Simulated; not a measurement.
# BeGaH (singlet): correlated methods under varied settings at distance Ga1–Be2 = 2.769 Å

Aim: run BeGaH (singlet) at one geometry under a spread of methods and options, and see what each costs and gives.

The runs use an electronic-structure code, Gaussian basis; the settings change from run to run.

31 further runs of the same task are left out: 10 for a known fault of the program, 16 that didn't finish, 5 set aside as unsound or not needed.

### Step 1. What is computed

The geometry derives from a PBE0/def2-TZVP stationary point (not a proven minimum). One bond is set to the value named and the two fragments are kept rigid. No spin-orbit coupling is included. The filled d shell of Ga may be among the frozen orbitals whatever the setting's name suggests; the logs give the count.

3 atoms, charge 0, spin multiplicity 1.

Atoms are counted from 1 here; the program's logs count them from 0.

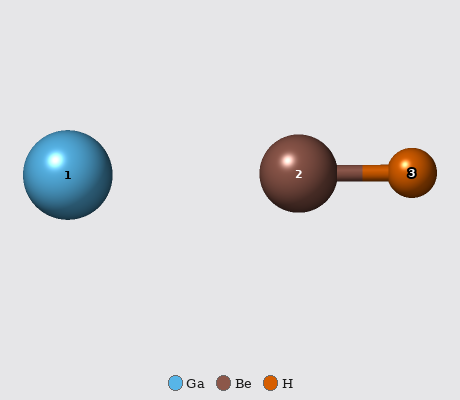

The geometry (gallium blue, beryllium brown, hydrogen orange); atoms are numbered from 1 in the order of the file.

### Step 2. CCSDT(Q) on UHF/6-31G*

in.yaml

```yaml
crystal:
  periodic: [false, false, false]
  atoms:
    - {symbol: Ga, position_ang: [0.000000, 0.000000, 2.299123]}
    - {symbol: Be, position_ang: [0.000000, 0.000000, -0.469877]}
    - {symbol: H, position_ang: [0.000000, 0.000000, -1.829247]}
basis:
  gaussian: {orbitals: "6-31G*"}
magnetization: {spin_polarized: true, initial_magnetization: 0}
correlation: {method: ccsdt_q, electrons: outside_noble_gas}
```

On the command line:

```console
> dft run in.yaml --threads 1 --pin off --events-out ev --progress --plain --max-ram 2393MiB
```

Log (excerpt; [...] marks lines left out):

```text
Functional definition: HF
  name "HF"
  cite "Fock, Z. Phys. 61, 126 (1930) doi:10.1007/BF01340294"
  parent pbe
[...]
811 factors; integrals over basis functions are off by at most 2.2e-7 eV
[...]
mean field -52739.20579371 eV, -1938.1300650011 hartree, gradient 3.2e-6 eV, S^2 0.346122; 14 other end points of the search recorded, 0 dependent functions left out
determinant -52739.20579371 eV, -1938.1300650011 hartree, with singles and doubles -52741.80649808 eV, -1938.2256391241 hartree
determinant -52738.48880323 eV, -1938.1037160871 hartree, with singles and doubles -52740.70144564 eV, -1938.1850291960 hartree
determinant -52736.13800124 eV, -1938.0173257075 hartree, with singles and doubles -52738.64791604 eV, -1938.1095633750 hartree
determinant -52736.05948160 eV, -1938.0144401636 hartree, with singles and doubles -52738.70377440 eV, -1938.1116161319 hartree
determinant -52739.16650060 eV, -1938.1286210061 hartree, with singles and doubles -52741.83416562 eV, -1938.2266558874 hartree
determinant -52739.20579371 eV, -1938.1300650011 hartree, with singles and doubles -52741.81075424 eV, -1938.2257955351 hartree
determinant -52739.16650060 eV, -1938.1286210061 hartree, with singles and doubles -52741.81775849 eV, -1938.2260529364 hartree
15 core orbitals not correlated: weight in the atoms' cores, before any rotation towards them, 1.000 or more for the frozen orbitals, at most 0.000 for the correlated occupied ones
reference -52739.16650060 eV, -1938.1286210061 hartree; 3, 3 occupied and 34, 34 virtual orbitals, 811 factors
second order -1.91599317 eV of doubles, -0.00000000 eV of singles
cycle   1  -2.38457862 eV  change   -4.7e-1 eV  update   7.8e-2
[...]
cycle  16  -2.72797742 eV  change    3.0e-7 eV  update   2.8e-7
perturbative correction -0.00353400 eV, -0.0001298722 hartree
Total energy: -52741.89801203 eV, -1938.2290021995 hartree
```

Wall time 15 s (1 thread of Arm Neoverse V1, shared host).

From the report: ⟨S²⟩ of the determinant 0.000 (pure singlet: 0.00); correlation -2.7315 eV; T1 0.016; largest double amplitude 0.08.

### Step 3. HF/cc-pVDZ

in.yaml

```yaml
crystal:
  periodic: [false, false, false]
  atoms:
    - {symbol: Ga, position_ang: [0.000000, 0.000000, 2.299123]}
    - {symbol: Be, position_ang: [0.000000, 0.000000, -0.469877]}
    - {symbol: H, position_ang: [0.000000, 0.000000, -1.829247]}
basis:
  gaussian: {orbitals: cc-pVDZ}
magnetization: {spin_polarized: false}
hamiltonian: {xc: hf}
accuracy: high
output: {orbitals: {seedname: orbitals}}
```

Same command.

Log:

```text
Functional definition: HF
  name "HF"
  cite "Fock, Z. Phys. 61, 126 (1930) doi:10.1007/BF01340294"
  parent pbe
  exchange = exact_x
  correlation = 0
880 factors; integrals over basis functions are off by at most 4.6e-9 eV
mean field evaluation 1: about -52744.9828 eV, gradient 9.2e0 eV
mean field evaluation 2: about -52745.0361 eV, gradient 9.4e0 eV
mean field evaluation 4: about -52745.9445 eV, gradient 8.1e-1 eV
mean field evaluation 8: about -52745.9507 eV, gradient 1.7e-1 eV
mean field evaluation 16: about -52745.9510 eV, gradient 2.1e-8 eV
mean field -52745.95102856 eV, -1938.3779478099 hartree, gradient 2.1e-8 eV, S^2 0.000000; 0 other end points of the search recorded, 0 dependent functions left out
reference -52745.95102856 eV, -1938.3779478099 hartree; 18, 18 occupied and 28, 28 virtual orbitals, 880 factors
Total energy: -52745.95102856 eV, -1938.3779478099 hartree
```

Run time: 0.9 s. Hardware: 1 thread of Arm Neoverse V1, shared host.

### Step 4. MP2 on UHF/STO-3G

in.yaml

```yaml
crystal:
  periodic: [false, false, false]
  atoms:
    - {symbol: Ga, position_ang: [0.000000, 0.000000, 2.299123]}
    - {symbol: Be, position_ang: [0.000000, 0.000000, -0.469877]}
    - {symbol: H, position_ang: [0.000000, 0.000000, -1.829247]}
basis:
  gaussian: {orbitals: STO-3G}
magnetization: {spin_polarized: true, initial_magnetization: 0}
correlation: {method: mp2, electrons: valence}
```

Launched as before.

Log (excerpt; [...] marks lines left out):

```text
Functional definition: HF
  name "HF"
  cite "Fock, Z. Phys. 61, 126 (1930) doi:10.1007/BF01340294"
  parent pbe
[...]
240 factors; integrals over basis functions are off by at most 1.9e-3 eV
[...]
mean field -52135.31200294 eV, -1915.9373775243 hartree, gradient 1.6e-6 eV, S^2 1.107304; 25 other end points of the search recorded, 0 dependent functions left out
9 core orbitals not correlated, not the lowest: weight in the atoms' cores, before any rotation towards them, 0.998 or more for the frozen orbitals, at most 0.001 for the correlated occupied ones
reference -52135.31200294 eV, -1915.9373775243 hartree; 9, 9 occupied and 6, 6 virtual orbitals, 240 factors
second order -0.92597116 eV of doubles, -0.00000000 eV of singles
Total energy: -52136.23797410 eV, -1915.9714063367 hartree
```

Wall time 2.8 s (1 thread of Arm Neoverse V1, shared host).

From the report: ⟨S²⟩ of the determinant 1.107 (pure singlet: 0.00). The determinant is far from a pure spin state, so its energy mixes those of several spin states (harmless only where they are near-degenerate, as at dissociation).

### Step 5. CCSDT on UHF/6-31G*

in.yaml, as its differences from that of step 4:

```diff
@@ -7,4 +7,4 @@
 basis:
-  gaussian: {orbitals: STO-3G}
+  gaussian: {orbitals: "6-31G*", point_charges: [{charge: -0.50, position_ang: [4.829, 0.747, -0.103]}]}
 magnetization: {spin_polarized: true, initial_magnetization: 0}
-correlation: {method: mp2, electrons: valence}
+correlation: {method: ccsdt, electrons: outside_noble_gas}
```

Same command.

Log (excerpt; [...] marks lines left out):

```text
Functional definition: HF
  name "HF"
  cite "Fock, Z. Phys. 61, 126 (1930) doi:10.1007/BF01340294"
  parent pbe
[...]
811 factors; integrals over basis functions are off by at most 2.2e-7 eV
[...]
mean field -52739.28006098 eV, -1938.1327942729 hartree, gradient 3.3e-6 eV, S^2 0.348769; 13 other end points of the search recorded, 0 dependent functions left out
determinant -52739.28006098 eV, -1938.1327942729 hartree, with singles and doubles -52741.86845840 eV, -1938.2279161236 hartree
determinant -52738.59192008 eV, -1938.1075055613 hartree, with singles and doubles -52740.78934957 eV, -1938.1882596057 hartree
determinant -52738.50781154 eV, -1938.1044146294 hartree, with singles and doubles -52740.70767543 eV, -1938.1852581364 hartree
determinant -52736.08201077 eV, -1938.0152680956 hartree, with singles and doubles -52738.70205628 eV, -1938.1115529922 hartree
determinant -52739.24022232 eV, -1938.1313302293 hartree, with singles and doubles -52741.89519579 eV, -1938.2288987045 hartree
determinant -52739.28006098 eV, -1938.1327942729 hartree, with singles and doubles -52741.87336831 eV, -1938.2280965597 hartree
determinant -52739.24022232 eV, -1938.1313302293 hartree, with singles and doubles -52741.88024124 eV, -1938.2283491352 hartree
15 core orbitals not correlated: weight in the atoms' cores, before any rotation towards them, 1.000 or more for the frozen orbitals, at most 0.000 for the correlated occupied ones
reference -52739.24022232 eV, -1938.1313302293 hartree; 3, 3 occupied and 34, 34 virtual orbitals, 811 factors
second order -1.90925757 eV of doubles, -0.00000000 eV of singles
cycle   1  -2.37551381 eV  change   -4.7e-1 eV  update   7.8e-2
[...]
cycle  17  -2.71604691 eV  change    1.1e-7 eV  update   5.9e-7
Total energy: -52741.95626923 eV, -1938.2311431123 hartree
```

Wall time 15 s (1 thread of Arm Neoverse V1, shared host).

From the report: ⟨S²⟩ of the determinant 0.000 (pure singlet: 0.00); correlation -2.7160 eV; T1 0.016; largest double amplitude 0.08.

### Step 6. CCSD(T) on UHF/cc-pVDZ

in.yaml

```yaml
crystal:
  periodic: [false, false, false]
  atoms:
    - {symbol: Ga, position_ang: [0.000000, 0.000000, 2.299123]}
    - {symbol: Be, position_ang: [0.000000, 0.000000, -0.469877]}
    - {symbol: H, position_ang: [0.000000, 0.000000, -1.829247]}
basis:
  gaussian: {orbitals: cc-pVDZ}
magnetization: {spin_polarized: true, initial_magnetization: 0}
hamiltonian: {pseudopotentials: {relativity: none}}
correlation: {method: ccsd_t, electrons: all}
output: {forces: true}
```

The command is unchanged.

Log (excerpt; [...] marks lines left out):

```text
Functional definition: HF
  name "HF"
  cite "Fock, Z. Phys. 61, 126 (1930) doi:10.1007/BF01340294"
  parent pbe
[...]
498 factors; integrals over basis functions are off by at most 7.2e-4 eV
[...]
mean field -52745.99944244 eV, -1938.3797269872 hartree, gradient 8.3e-6 eV, S^2 0.383191; 15 other end points of the search recorded, 0 dependent functions left out
determinant -52745.99944244 eV, -1938.3797269872 hartree, with singles and doubles -52749.57692524 eV, -1938.5111970551 hartree
determinant -52745.25811740 eV, -1938.3524837946 hartree, with singles and doubles -52748.42703530 eV, -1938.4689393792 hartree
determinant -52742.97235075 eV, -1938.2684834195 hartree, with singles and doubles -52746.38647075 eV, -1938.3939500150 hartree
determinant -52742.87037148 eV, -1938.2647357502 hartree, with singles and doubles -52746.42756631 eV, -1938.3954602491 hartree
[...]
determinant -52745.99944244 eV, -1938.3797269872 hartree, with singles and doubles -52749.59330299 eV, -1938.5117989262 hartree
determinant -52745.95098862 eV, -1938.3779463420 hartree, with singles and doubles -52749.60075798 eV, -1938.5120728922 hartree
reference -52745.95098862 eV, -1938.3779463420 hartree; 18, 18 occupied and 28, 28 virtual orbitals, 498 factors
second order -2.83575048 eV of doubles, -0.00000000 eV of singles
cycle   1  -3.64977307 eV  change   -3.7e-6 eV  update   2.0e-6
perturbative correction -0.11407892 eV, -0.0041923229 hartree
[...]
Total energy: -52749.71484061 eV, -1938.5162653514 hartree
Atom 0 at     0.000000     0.000000     2.299123 Å, force    -0.000000    -0.000000    -0.811422 eV/Å
Atom 1 at     0.000000     0.000000    -0.469877 Å, force    -0.000000    -0.000000     0.828743 eV/Å
Atom 2 at     0.000000     0.000000    -1.829247 Å, force    -0.000000     0.000000    -0.017322 eV/Å
Dipole moment:     0.000000     0.000000     0.249866 e Å
```

It took 50 s on 1 thread of Arm Neoverse V1, shared host; peak memory 0.28 GiB.

From the report: ⟨S²⟩ of the determinant 0.000 (pure singlet: 0.00); correlation -3.7639 eV; T1 0.007; largest double amplitude 0.08.

### Step 7. The runs in one table

Where basis and cores are those of an earlier FCI/cc-pVDZ run (-52749.0082 eV), and the state is the same kind, the miss against it is given.

```csv
level,correlated,functions,energy (eV),from FCI (meV),time
CCSDT(Q) on UHF/6-31G*,outside noble gas,52,-52741.8980,,15 s
HF/cc-pVDZ,,46,-52745.9510,3057.2,0.9 s
MP2 on UHF/STO-3G,valence,24,-52136.2380,,2.8 s
CCSDT on UHF/6-31G* (beside a point charge),outside noble gas,52,-52741.9563,,15 s
CCSD(T) on UHF/cc-pVDZ,all,46,-52749.7148,,50 s
```

### Step 8. Outcome

```
quantity                         value
    runs                             5
quickest             HF/cc-pVDZ, 0.9 s
 slowest  CCSD(T) on UHF/cc-pVDZ, 50 s
```

In words: Total energies in different bases, with other cores or another treatment of relativity can't be set against each other. CCSD(T) on UHF/cc-pVDZ took 55 times as long as HF/cc-pVDZ; the jobs differ in more than the method. Hartree-Fock, CASSCF and CASCI lack dynamic correlation by design.
